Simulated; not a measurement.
# V_Sr (0) in a 64-atom cell of SrO (Fm-3m)

How does the lattice of SrO (Fm-3m) respond to V_Sr at charge 0, and which states lie at the filling edge? The model is a cell of 64 host atoms with 1 Sr taken out.

Method: plane-wave PAW DFT, r2SCAN; relaxation and single points of a defect supercell.

## Step 1: Starting point

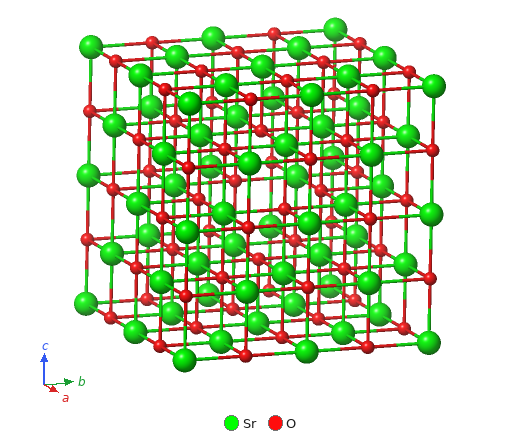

Start, viewed slightly off an axis; strontium green, oxygen red. Some periodic images of atoms are drawn too.

The cell holds 63 atoms: 31 Sr and 32 O. Its edges and angles: a = 10.321 Å, b = 10.321 Å, c = 10.321 Å, α = 90.0°, β = 90.0°, γ = 90.0°. It derives from SrO (space group Fm-3m). Nearest the centre at fractional (0.250, 0.500, 0.500): O16 at 2.58 Å, O30 at 2.58 Å, O31 at 2.58 Å, O23 at 2.58 Å, O28 at 2.58 Å, O60 at 2.58 Å, Sr10 at 3.65 Å, Sr4 at 3.65 Å.

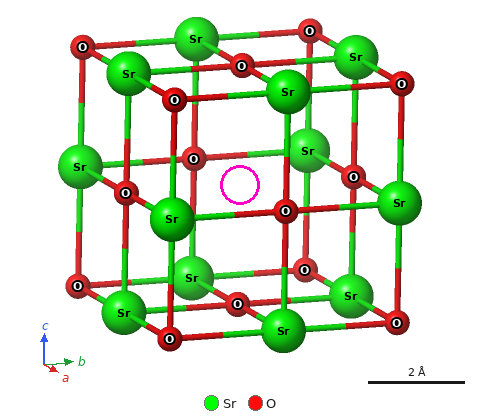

The atoms within 5 Å of the centre. A ring marks the centre wherever it is empty.

As a file:

```xyz
63
Lattice="10.3205 0.0000 0.0000 0.0000 10.3205 0.0000 0.0000 0.0000 10.3205" Properties=species:S:1:pos:R:3 pbc="T T T"
Sr    0.0000    0.0000    2.5801
Sr    0.0000    2.5801    0.0000
Sr    2.5801    0.0000    0.0000
Sr    2.5801    2.5801    2.5801
O     0.0000    0.0000    0.0000
O     0.0000    2.5801    2.5801
O     2.5801    0.0000    2.5801
O     2.5801    2.5801    0.0000
Sr    0.0000    0.0000    7.7404
Sr    0.0000    2.5801    5.1603
Sr    2.5801    0.0000    5.1603
Sr    2.5801    2.5801    7.7404
O     0.0000    0.0000    5.1603
O     0.0000    2.5801    7.7404
O     2.5801    0.0000    7.7404
O     2.5801    2.5801    5.1603
Sr    0.0000    5.1603    2.5801
Sr    0.0000    7.7404    0.0000
Sr    2.5801    5.1603    0.0000
Sr    2.5801    7.7404    2.5801
O     0.0000    5.1603    0.0000
O     0.0000    7.7404    2.5801
O     2.5801    5.1603    2.5801
O     2.5801    7.7404    0.0000
Sr    0.0000    5.1603    7.7404
Sr    0.0000    7.7404    5.1603
Sr    2.5801    7.7404    7.7404
O     0.0000    5.1603    5.1603
O     0.0000    7.7404    7.7404
O     2.5801    5.1603    7.7404
O     2.5801    7.7404    5.1603
Sr    5.1603    0.0000    2.5801
Sr    5.1603    2.5801    0.0000
Sr    7.7404    0.0000    0.0000
Sr    7.7404    2.5801    2.5801
O     5.1603    0.0000    0.0000
O     5.1603    2.5801    2.5801
O     7.7404    0.0000    2.5801
O     7.7404    2.5801    0.0000
Sr    5.1603    0.0000    7.7404
Sr    5.1603    2.5801    5.1603
Sr    7.7404    0.0000    5.1603
Sr    7.7404    2.5801    7.7404
O     5.1603    0.0000    5.1603
O     5.1603    2.5801    7.7404
O     7.7404    0.0000    7.7404
O     7.7404    2.5801    5.1603
Sr    5.1603    5.1603    2.5801
Sr    5.1603    7.7404    0.0000
Sr    7.7404    5.1603    0.0000
Sr    7.7404    7.7404    2.5801
O     5.1603    5.1603    0.0000
O     5.1603    7.7404    2.5801
O     7.7404    5.1603    2.5801
O     7.7404    7.7404    0.0000
Sr    5.1603    5.1603    7.7404
Sr    5.1603    7.7404    5.1603
Sr    7.7404    5.1603    5.1603
Sr    7.7404    7.7404    7.7404
O     5.1603    5.1603    5.1603
O     5.1603    7.7404    7.7404
O     7.7404    5.1603    7.7404
O     7.7404    7.7404    5.1603
```

The host's dielectric constants go in as inputs: 3.86 for the electrons alone, 21.43 with the ions, computed on the host (DFPT, PBEsol, on the r2SCAN cell), and a cell off the functional's own equilibrium shifts the ionic part.

The cell's shortest repeat is 10.3 Å.

## Step 2: Geometry, r2SCAN

Each atom starts 0.05 Å or so off its site in a random direction: a symmetric start keeps its symmetry, and would miss off-centre moves and Jahn–Teller distortions. Forces are taken at one point at (¼, ¼, ¼).

Input file q0.relax/input.yaml:

```yaml
crystal:
  lattice:
    - [5.16027195, 0.0, 0.0]
    - [0.0, 5.16027195, 0.0]
    - [0.0, 0.0, 5.16027195]
  atoms:
    - { symbol: Sr, position: [0.0, 0.0, 0.5] }
    - { symbol: Sr, position: [0.0, 0.5, 0.0] }
    - { symbol: Sr, position: [0.5, 0.0, 0.0] }
    - { symbol: Sr, position: [0.5, 0.5, 0.5] }
    - { symbol: O, position: [0.0, 0.0, 0.0] }
    - { symbol: O, position: [0.0, 0.5, 0.5] }
    - { symbol: O, position: [0.5, 0.0, 0.5] }
    - { symbol: O, position: [0.5, 0.5, 0.0] }
  supercell: [2, 2, 2]
  defects: [{ vacancy: 26 }]
basis:
  ecutwfc: 500
  xc_grid: 2
hamiltonian:
  xc: r2scan
  pseudopotentials: { kind: paw, paw: { folder: soft_1 } }
kpoints:
  mp_grid: { grid: [1, 1, 1], shift: [0.25, 0.25, 0.25] }
scf:
  occupations: { method: fixed }
  max_iter: 100
output:
  forces: true
  charged_corrections: { epsilon: 3.86, static_epsilon: 21.43 }
relax:
  f_tol: 0.02
  max_steps: 80
  random_displacement: { amplitude: 0.05, seed: 6028 }
checkpoint:
  write: "../q0.relax.run"
  compress: false
  write_wavefunctions: true
  write_every: 100000
```

The run is started by

```sh
$ dft run input.yaml --threads 4 --pin off --max-ram 15073MiB --backend cpu --events-out ev --progress --plain --runs-dir out
```

Numbers of over 12 decimals in the logs are rounded to 6 here.

The log of the run:

```text
[... repeated set-up lines and file paths are left out, and long positions are rounded to six places ...]
Engine: dft, aarch64-unknown-linux-gnu
Pseudopotentials: kind: paw
Pseudopotential: Sr, paw, valence charge 10, recommended cutoff 500 eV (meta_gga), soft_1/Sr.paw
Pseudopotential: O, paw, valence charge 6, recommended cutoff 500 eV (meta_gga), soft_1/O.paw
Functional definition: r2SCAN
  parameter k0 = 0.174
  parameter k1 = 0.065
  parameter a1 = 4.9479
  exchange = r2scan_x(k0 = k0, k1 = k1, a1 = a1)
  correlation = r2scan_c
Crystal: 63 atoms, lattice volume = 1099.279 Å³
Basis set: ecut = 500 eV, 28017 PW (Γ), exchange–correlation on 160×160×160 points (8 copies of the dense FFT grid, shifted against one another)
Bands: 314, of which v1, the nominal top of the filled ones, is band 251 counted from 1 (250 counted from 0)
Symmetry: 1 space group operations
k-points: 1
Non-local potential: Sr, projectors of the file, l = 0: 3, l = 1: 2, l = 2: 2
Non-local potential: O, projectors of the file, l = 0: 2, l = 1: 2, l = 2: 1
PAW form: soft (Blöchl's): semilocal exchange-correlation on the pseudo side does not see the compensation charge
PAW frozen core: Sr, regenerated for the run's functional (the file was generated under x = pbe(κ = 0.804, μ = 0.219515), c = pbe(β = 0.066725))
PAW frozen core: O, regenerated for the run's functional (the file was generated under x = pbe(κ = 0.804, μ = 0.219515), c = pbe(β = 0.066725))
PAW one-centre angular grid: Sr, 302 points (default); XC on 160 Gauss nodes
PAW one-centre angular grid: O, 302 points (default); XC on 160 Gauss nodes
Initial density: superposition of atomic densities (chi_scale 0.1, normalization cell, long waves kept (reshape's long-wave potential 0.32 eV rms))
Initial wavefunctions: pseudopotential atomic-orbital guess
Functional: x = r2scan, c = r2scan; τ floored in thin density (d = 2e-4 eV/Å³)
SCF iter   1: F=—  HF=-128505.979226 eV  |F-HF|=—  |Δ(HF+E_count)|=         —  Δρ=7.98e-2  dr2=6.73e1  dr2_τ=2.57e0  ethr=3.10e-3  ⟨swp⟩=7.0  Hψ=1192  notcnv=0  defer=59
preconditioner: auto → Resta (q_TF=auto, 2.394 Å⁻¹)  ε∞=3.2  [insulator: Δε(μ)=0.047 eV  Ē_g=15.670 eV  n_scr=250 (ndim 8)  ℏωp=23.5 eV  f_vac=0.002  ε∞_Penn≈3.2]
SCF iter   2: F=—  HF=-128502.961812 eV  |F-HF|=—  |Δ(HF+E_count)|=    3.02e0  Δρ=4.63e-2  dr2=2.93e1  dr2_τ=2.91e0  ethr=3.10e-3  ⟨swp⟩=4.0  Hψ=757  notcnv=0  defer=59
SCF iter   3: F=—  HF=-128502.184058 eV  |F-HF|=—  |Δ(HF+E_count)|=   7.78e-1  Δρ=3.36e-2  dr2=1.50e1  dr2_τ=1.05e0  ethr=3.10e-3  ⟨swp⟩=3.0  Hψ=563  notcnv=0  defer=59
SCF iter   4: F=—  HF=-128501.789460 eV  |F-HF|=—  |Δ(HF+E_count)|=   3.95e-1  Δρ=2.73e-2  dr2=1.04e1  dr2_τ=7.28e-1  ethr=3.00e-3  ⟨swp⟩=3.0  Hψ=453  notcnv=0  defer=59
SCF iter   5: F=—  HF=-128502.148459 eV  |F-HF|=—  |Δ(HF+E_count)|=   3.59e-1  Δρ=3.11e-2  dr2=1.44e1  dr2_τ=8.76e-1  ethr=2.07e-3  ⟨swp⟩=3.0  Hψ=560  notcnv=0  defer=59
SCF iter   6: F=—  HF=-128501.514285 eV  |F-HF|=—  |Δ(HF+E_count)|=   6.34e-1  Δρ=2.09e-2  dr2=7.15e0  dr2_τ=2.77e-1  ethr=2.07e-3  ⟨swp⟩=3.0  Hψ=482  notcnv=0  defer=59
SCF iter   7: F=—  HF=-128501.528998 eV  |F-HF|=—  |Δ(HF+E_count)|=   1.47e-2  Δρ=1.84e-2  dr2=5.26e0  dr2_τ=2.57e-1  ethr=1.43e-3  ⟨swp⟩=1.0  Hψ=335  notcnv=0  defer=59
SCF iter   8: F=—  HF=-128501.300985 eV  |F-HF|=—  |Δ(HF+E_count)|=   2.28e-1  Δρ=1.33e-2  dr2=2.77e0  dr2_τ=1.04e-1  ethr=1.05e-3  ⟨swp⟩=2.0  Hψ=256  notcnv=0  defer=59
SCF iter   9: F=—  HF=-128501.292407 eV  |F-HF|=—  |Δ(HF+E_count)|=   8.58e-3  Δρ=1.47e-2  dr2=3.34e0  dr2_τ=1.60e-1  ethr=5.51e-4  ⟨swp⟩=2.0  Hψ=256  notcnv=0  defer=61
SCF iter  10: F=—  HF=-128501.246339 eV  |F-HF|=—  |Δ(HF+E_count)|=   4.61e-2  Δρ=1.30e-2  dr2=2.75e0  dr2_τ=1.21e-1  ethr=5.51e-4  ⟨swp⟩=2.0  Hψ=258  notcnv=0  defer=59
SCF iter  11: F=—  HF=-128501.211382 eV  |F-HF|=—  |Δ(HF+E_count)|=   3.50e-2  Δρ=9.40e-3  dr2=1.33e0  dr2_τ=1.15e-1  ethr=5.48e-4  ⟨swp⟩=1.0  Hψ=255  notcnv=0  defer=59
SCF iter  12: F=—  HF=-128501.202645 eV  |F-HF|=—  |Δ(HF+E_count)|=   8.74e-3  Δρ=7.36e-3  dr2=8.31e-1  dr2_τ=7.97e-3  ethr=2.65e-4  ⟨swp⟩=1.0  Hψ=335  notcnv=0  defer=60
SCF iter  13: F=—  HF=-128501.217643 eV  |F-HF|=—  |Δ(HF+E_count)|=   1.50e-2  Δρ=1.09e-2  dr2=1.82e0  dr2_τ=7.98e-2  ethr=1.66e-4  ⟨swp⟩=1.0  Hψ=255  notcnv=0  defer=59
SCF iter  14: F=—  HF=-128501.200432 eV  |F-HF|=—  |Δ(HF+E_count)|=   1.72e-2  Δρ=6.97e-3  dr2=7.39e-1  dr2_τ=1.72e-2  ethr=1.66e-4  ⟨swp⟩=1.0  Hψ=255  notcnv=0  defer=59
SCF iter  15: F=—  HF=-128501.225757 eV  |F-HF|=—  |Δ(HF+E_count)|=   2.53e-2  Δρ=1.15e-2  dr2=2.07e0  dr2_τ=7.10e-2  ethr=1.47e-4  ⟨swp⟩=2.0  Hψ=256  notcnv=0  defer=59  recentre
SCF iter  16: F=—  HF=-128501.202163 eV  |F-HF|=—  |Δ(HF+E_count)|=   2.36e-2  Δρ=7.33e-3  dr2=8.29e-1  dr2_τ=2.80e-2  ethr=1.47e-4  ⟨swp⟩=1.0  Hψ=255  notcnv=0  defer=59
SCF iter  17: F=—  HF=-128501.198083 eV  |F-HF|=—  |Δ(HF+E_count)|=   4.08e-3  Δρ=3.30e-3  dr2=1.63e-1  dr2_τ=5.50e-3  ethr=1.47e-4  ⟨swp⟩=1.0  Hψ=255  notcnv=0  defer=59
SCF iter  18: F=—  HF=-128501.199485 eV  |F-HF|=—  |Δ(HF+E_count)|=   1.40e-3  Δρ=6.77e-3  dr2=7.07e-1  dr2_τ=2.50e-2  ethr=3.24e-5  ⟨swp⟩=1.0  Hψ=255  notcnv=0  defer=59  recentre
SCF iter  19: F=—  HF=-128501.197789 eV  |F-HF|=—  |Δ(HF+E_count)|=   1.70e-3  Δρ=3.93e-3  dr2=2.29e-1  dr2_τ=5.27e-3  ethr=3.24e-5  ⟨swp⟩=1.0  Hψ=255  notcnv=0  defer=59
SCF iter  20: F=—  HF=-128501.197472 eV  |F-HF|=—  |Δ(HF+E_count)|=   3.17e-4  Δρ=3.43e-3  dr2=1.79e-1  dr2_τ=5.21e-3  ethr=3.24e-5  ⟨swp⟩=1.0  Hψ=255  notcnv=0  defer=59
SCF iter  21: F=—  HF=-128501.200381 eV  |F-HF|=—  |Δ(HF+E_count)|=   2.91e-3  Δρ=8.54e-3  dr2=1.14e0  dr2_τ=3.72e-2  ethr=3.24e-5  ⟨swp⟩=1.0  Hψ=255  notcnv=0  defer=59  recentre
SCF iter  22: F=—  HF=-128501.198694 eV  |F-HF|=—  |Δ(HF+E_count)|=   1.69e-3  Δρ=5.92e-3  dr2=5.41e-1  dr2_τ=1.53e-2  ethr=3.24e-5  ⟨swp⟩=1.0  Hψ=255  notcnv=0  defer=59
SCF iter  23: F=—  HF=-128501.197088 eV  |F-HF|=—  |Δ(HF+E_count)|=   1.61e-3  Δρ=9.54e-4  dr2=8.71e-3  dr2_τ=2.90e-4  ethr=3.24e-5  ⟨swp⟩=1.0  Hψ=255  notcnv=0  defer=59
SCF iter  24: F=—  HF=-128501.193526 eV  |F-HF|=—  |Δ(HF+E_count)|=   3.56e-3  Δρ=1.16e-3  dr2=1.65e-2  dr2_τ=5.21e-4  ethr=1.74e-6  ⟨swp⟩=1.0  Hψ=255  notcnv=0  defer=59
SCF iter  25: F=—  HF=-128501.193438 eV  |F-HF|=—  |Δ(HF+E_count)|=   8.77e-5  Δρ=6.85e-4  dr2=3.88e-3  dr2_τ=1.00e-4  ethr=1.74e-6  ⟨swp⟩=1.0  Hψ=255  notcnv=0  defer=59
SCF iter  26: F=—  HF=-128501.193484 eV  |F-HF|=—  |Δ(HF+E_count)|=   4.56e-5  Δρ=8.15e-4  dr2=6.17e-3  dr2_τ=1.87e-4  ethr=7.73e-7  ⟨swp⟩=1.0  Hψ=255  notcnv=0  defer=59
[...]
SCF iter  10: F=—  HF=-128502.611641 eV  |F-HF|=—  |Δ(HF+E_count)|=   1.80e-2  Δρ=8.17e-3  dr2=1.04e0  dr2_τ=3.41e-2  ethr=2.83e-5  ⟨swp⟩=1.0  Hψ=255  notcnv=0  defer=59  recentre
[...]
SCF iter  15: F=—  HF=-128502.592398 eV  |F-HF|=—  |Δ(HF+E_count)|=   2.49e-5  Δρ=2.00e-3  dr2=6.11e-2  dr2_τ=1.57e-3  ethr=5.38e-6  ⟨swp⟩=1.0  Hψ=335  notcnv=0  defer=59  recentre
[...]
SCF iter  17: F=—  HF=-128502.592212 eV  |F-HF|=—  |Δ(HF+E_count)|=   1.43e-4  Δρ=8.86e-4  dr2=1.21e-2  dr2_τ=1.60e-3  ethr=5.38e-6  ⟨swp⟩=1.0  Hψ=255  notcnv=0  defer=59
SCF iter  18: F=—  HF=-128502.592252 eV  |F-HF|=—  |Δ(HF+E_count)|=   4.00e-5  Δρ=4.11e-4  dr2=2.91e-3  dr2_τ=1.11e-4  ethr=2.40e-6  ⟨swp⟩=1.0  Hψ=255  notcnv=0  defer=59
SCF iter  19: F=—  HF=-128502.592206 eV  |F-HF|=—  |Δ(HF+E_count)|=   4.66e-5  Δρ=2.50e-4  dr2=1.08e-3  dr2_τ=1.22e-5  ethr=5.80e-7  ⟨swp⟩=1.0  Hψ=255  notcnv=0  defer=59
SCF iter  20: F=—  HF=-128502.592217 eV  |F-HF|=—  |Δ(HF+E_count)|=   1.12e-5  Δρ=2.36e-4  dr2=8.11e-4  dr2_τ=3.04e-5  ethr=2.14e-7  ⟨swp⟩=1.0  Hψ=255  notcnv=0  defer=59
SCF iter  21: F=—  HF=-128502.592189 eV  |F-HF|=—  |Δ(HF+E_count)|=   2.82e-5  Δρ=1.33e-3  dr2=2.72e-2  dr2_τ=9.28e-4  ethr=1.62e-7  ⟨swp⟩=1.0  Hψ=255  notcnv=0  defer=59  recentre
SCF iter  22: F=—  HF=-128502.592041 eV  |F-HF|=—  |Δ(HF+E_count)|=   1.48e-4  Δρ=9.30e-5  dr2=1.19e-4  dr2_τ=1.86e-6  ethr=1.62e-7  ⟨swp⟩=1.0  Hψ=255  notcnv=0  defer=59
SCF iter  23: F=—  HF=-128502.592091 eV  |F-HF|=—  |Δ(HF+E_count)|=   5.01e-5  Δρ=2.27e-5  dr2=6.89e-6  dr2_τ=2.73e-7  ethr=2.37e-8  ⟨swp⟩=1.0  Hψ=255  notcnv=0  defer=59
SCF iter  24: F=—  HF=-128502.588589 eV  |F-HF|=—  |Δ(HF+E_count)|=   3.50e-3  Δρ=5.36e-5  dr2=4.31e-5  dr2_τ=1.41e-6  ethr=1.37e-9  ⟨swp⟩=1.0  Hψ=255  notcnv=0  defer=59
SCF iter  25: F=—  HF=-128502.588589 eV  |F-HF|=—  |Δ(HF+E_count)|=   5.13e-8  Δρ=5.70e-5  dr2=4.93e-5  dr2_τ=1.69e-6  ethr=1.37e-9  ⟨swp⟩=1.0  Hψ=255  notcnv=0  defer=59
SCF iter  26: F=—  HF=-128502.588589 eV  |F-HF|=—  |Δ(HF+E_count)|=   1.32e-7  Δρ=2.32e-5  dr2=7.91e-6  dr2_τ=5.57e-7  ethr=1.37e-9  ⟨swp⟩=1.0  Hψ=255  notcnv=0  defer=59
SCF iter  27: F=—  HF=-128502.588589 eV  |F-HF|=—  |Δ(HF+E_count)|=   6.98e-9  Δρ=3.85e-6  dr2=1.42e-7  dr2_τ=5.60e-8  ethr=1.37e-9  ⟨swp⟩=1.0  Hψ=255  notcnv=0  defer=59
SCF iter  28: F=—  HF=-128502.588589 eV  |F-HF|=—  |Δ(HF+E_count)|=   2.68e-8  Δρ=1.98e-5  dr2=5.68e-6  dr2_τ=1.79e-7  ethr=1.99e-11  ⟨swp⟩=3.0  Hψ=820  notcnv=0
SCF iter  29: F=—  HF=-128502.588589 eV  |F-HF|=—  |Δ(HF+E_count)|=   1.01e-8  Δρ=6.70e-6  dr2=6.47e-7  dr2_τ=1.01e-8  ethr=2.83e-11  ⟨swp⟩=1.0  Hψ=255  notcnv=0  defer=59
SCF iter  30: F=—  HF=-128502.588589 eV  |F-HF|=—  |Δ(HF+E_count)|=   2.87e-9  Δρ=4.39e-6  dr2=2.70e-7  dr2_τ=4.51e-9  ethr=2.83e-11  ⟨swp⟩=1.0  Hψ=255  notcnv=0  defer=59
SCF iter  31: F=-128502.588589 eV  HF=-128502.588589 eV  |F-HF|=2.02e-8  |Δ(HF+E_count)|=  5.82e-11  Δρ=1.33e-6  dr2=2.39e-8  dr2_τ=8.61e-10  ethr=1.99e-11  ⟨swp⟩=2.0  Hψ=653  notcnv=0
SCF 5 converged in 31 iterations: F = -128502.588589 eV  dr2 = 2.39e-8
relax step   5: F+E_penalty+E_count = -128502.58858897 eV  Δ(F+E_penalty+E_count) = -2.791e-3 eV  max|allowed force component| = 9.742e-3 eV/Å  Δτ_max = 0.0131 Å  (31 SCF iters, accepted)
NSCF: frozen V_eff on 1 k-points
the band table was solved once a step of the walk had ended and its energy, with any forces and stress, was formed, with the checks that follow a solve (1614 applications of the Hamiltonian). They found nothing against the state; [...]
iter 1 solved again at ethr=9.87e-12 eV; its pass at ethr=3.10e-3 eV (dr2=4.95e-8 eV) is discarded
SCF iter   1: F=—  HF=-128502.588589 eV  |F-HF|=—  |Δ(HF+E_count)|=         —  Δρ=1.33e-6  dr2=2.39e-8  dr2_τ=8.60e-10  ethr=9.87e-12  ⟨swp⟩=1.0  Hψ=875  notcnv=0
SCF iter   2: F=—  HF=-128502.588589 eV  |F-HF|=—  |Δ(HF+E_count)|=   3.79e-7  Δρ=8.71e-5  dr2=1.17e-4  dr2_τ=3.66e-6  ethr=4.77e-12  ⟨swp⟩=4.0  Hψ=884  notcnv=0  recentre
SCF iter   3: F=-128502.588589 eV  HF=-128502.588589 eV  |F-HF|=2.15e-8  |Δ(HF+E_count)|=   3.79e-7  Δρ=1.34e-6  dr2=2.51e-8  dr2_τ=8.17e-10  ethr=4.77e-12  ⟨swp⟩=3.0  Hψ=887  notcnv=0
SCF 6 converged in 3 iterations: F = -128502.588589 eV  dr2 = 2.51e-8
NSCF: frozen V_eff on 1 k-points
the band table was solved once a step of the walk had ended and its energy, with any forces and stress, was formed, with the checks that follow a solve (1018 applications of the Hamiltonian). They found nothing against the state; [...]
SCF converged after 3 iterations
Free energy (F): -128502.588589 eV
Harris-Foulkes:  -128502.588589 eV  (|F-HF|=2.15e-8)
Internal energy: -128502.588589 eV  (E = F + TS)
E sigma→0 (E₀):  -128502.588589 eV
Fermi energy:    6.968000 eV
--- Per-component energies (eV) ---
  E_band       = -2389.456414
  E_kinetic    = 12733.847439
  E_local      = -28915.632438  (includes V_loc(G=0)·N_el)
  E_nonlocal   = 8865.363529
  E_hartree    = 7923.806792
  E_xc         = -7446.577811
  E_vxc        = -8647.190668  (∫ρ·V_xc dr)
  E_paw        = -89327.786557  (= ΣΔE_a)
  E_vpaw       = -2771.452077  (= ΣTr[D̂ρ^β])
  E_aug_tail   = 0.008680  (compensation charges beyond the density's cutoff)
  E_vtau       = 497.985256  (kinetic-family band-sum trace: ∫τ·v_τ [+ j·A + Jᵃ·Aᵃ] dr)
  E_ewald      = -32330.068986
  E_core_change = -5.549238  (= ΣΔE_core)
  E_smearing   = -0.000000  (= −TS)
  E_closure    = 0.000000  (closes the sum)
  Σ components = -128502.588589   (vs F -128502.588589, Δ=0.00e0)
--- Forces (eV/Å), atoms counted from 1 ---
  atom   1  Sr     0.00621495    -0.00089414     0.00070521
  atom   2  Sr     0.00022984     0.00727478    -0.00033280
  [... 1 atom left out ...]
  atom   4  Sr    -0.00096656    -0.00489609    -0.00103582
  [... 5 atoms left out ...]
  atom  10  Sr    -0.00263421     0.00124515    -0.00115720
  [... 5 atoms left out ...]
  atom  16  O     -0.00013957     0.00092054    -0.00739976
  [... 3 atoms left out ...]
  atom  20  Sr     0.00040374     0.00316431     0.00033480
  [... 2 atoms left out ...]
  atom  23  O      0.00891246     0.00231953    -0.00381819
  [... 3 atoms left out ...]
  atom  27  Sr    -0.00242559     0.00330384     0.00841174
  atom  28  O     -0.00230256    -0.00408514    -0.00633998
  [... 1 atom left out ...]
  atom  30  O     -0.00482209    -0.00062487    -0.00142160
  atom  31  O      0.00452026     0.00167422    -0.00181478
  [... 28 atoms left out ...]
  atom  60  O      0.00341751    -0.00299043     0.00343647
  [... 3 atoms left out ...]
  max |Σ_I F_I| component: 8.11e-2 eV/Å
--- Band table (eV) ---
  k-point 0: bands = ["-26.2194", "-26.1911", "-26.1849", "-26.1816", [... 306 left out ...] "15.1290", "15.2156", "15.2259", "15.3030"]
--- Relaxed structure (5 steps of the walk, 4 accepted, 0 SCFs on fresh bases) ---
  F+E_penalty+E_count = -128502.58858897 eV   max|allowed force component| = 9.742e-3 eV/Å
  atoms:
    - { symbol: Sr, position: [0.000938, 0.000750, 0.250300] }
    - { symbol: Sr, position: [0.001087, 0.251346, -0.000384] }
    [... 1 atom left out ...]
    - { symbol: Sr, position: [0.250279, 0.254420, 0.253753] }
    [... 5 atoms left out ...]
    - { symbol: Sr, position: [0.004067, 0.254704, 0.499537] }
    [... 5 atoms left out ...]
    - { symbol: O, position: [0.248900, 0.231639, 0.500723] }
    [... 3 atoms left out ...]
    - { symbol: Sr, position: [0.250420, 0.746678, 0.253777] }
    [... 2 atoms left out ...]
    - { symbol: O, position: [0.251121, 0.499167, 0.230752] }
    [... 3 atoms left out ...]
    - { symbol: Sr, position: [0.250681, 0.746713, 0.745999] }
    - { symbol: O, position: [-0.018645, 0.501687, 0.498319] }
    [... 1 atom left out ...]
    - { symbol: O, position: [0.252073, 0.499913, 0.768789] }
    - { symbol: O, position: [0.249515, 0.769726, 0.501289] }
    [... 28 atoms left out ...]
    - { symbol: O, position: [0.519381, 0.502398, 0.498796] }
    [... 3 atoms left out ...]
```

Run time: 5.9 min. Hardware: 4 threads of Arm Neoverse V2, shared host; peak memory 2.8 GiB.

(Part 1 of 2 ends here.)

[Logs are printed without paths, hosts, clocks, repeated set-up lines and the standing remarks that a program may print on its own settings, such as how far it seeks lower states.]

[Hosts, paths, dates, database ids (printed as entryN), source tags and the programs' standing remarks are cut or masked in the printed files.]

[A defect's name tells the site on which it was built; relaxed atoms can leave that site.]

[For some hosts the program warned that the k-mesh of the response run may be too coarse for force constants and the static dielectric constant; such warnings are not shown here.]
